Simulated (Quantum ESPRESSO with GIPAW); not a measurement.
# (NH₄)₂SeO₄: ⁷⁷Se shift tensor and powder pattern

(NH₄)₂SeO₄ (space group C2/m, No. 12). Shieldings were computed by the GIPAW method with PBEsol in Quantum ESPRESSO, after the atoms had been relaxed with PBEsol-D3(BJ) in the given cell. The plot shows what the Se site would give in a powder that doesn't spin, from the shielding tensor alone; couplings to other nuclei are left out, and 2.5 ppm of broadening is added. No reference line is used, so all values count from the isotropic shift.

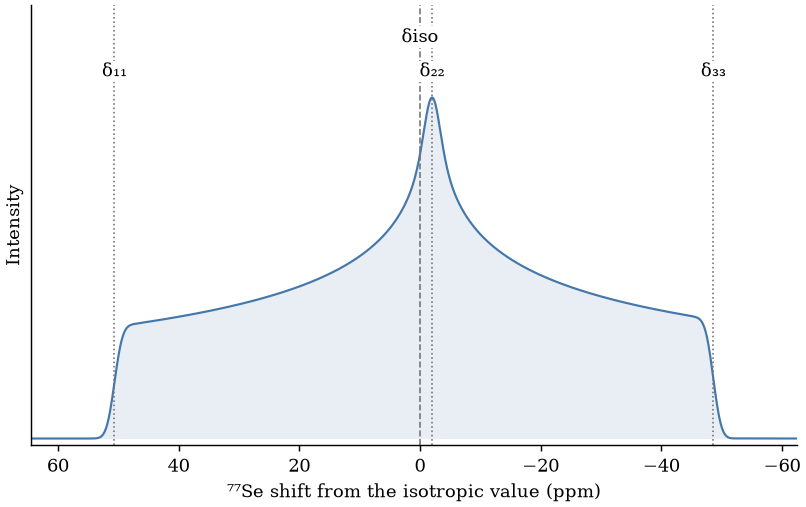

Each Se atom has four O at 1.67 to 1.68 Å. The pattern's two ends give δ₁₁ = 50.6 ppm and δ₃₃ = −48.6 ppm, its peak δ₂₂ = −2.0 ppm. The span is 99.2 ppm and the skew −0.06. Fast spinning at the magic angle would gather all this into one line at zero, the mean of the three.

Wall times in the study that this comes from, which may hold more runs than are used here (PBEsol, H8SeN2O4, 30 atoms, k-mesh 3×3×2, cutoff 45 Ry), all on 4 MPI ranks of Arm Neoverse V1, shared host:

| program | run | wall time |
| --- | --- | --- |
| Quantum ESPRESSO's pw.x | SCF | 2 min |
| Quantum ESPRESSO's gipaw.x | NMR shieldings | 28 min |

Each time is that of one step. Some steps read the files of earlier runs, which need not all be listed here.

[This study's Quantum ESPRESSO runs used a patched development version (8.0dev).]
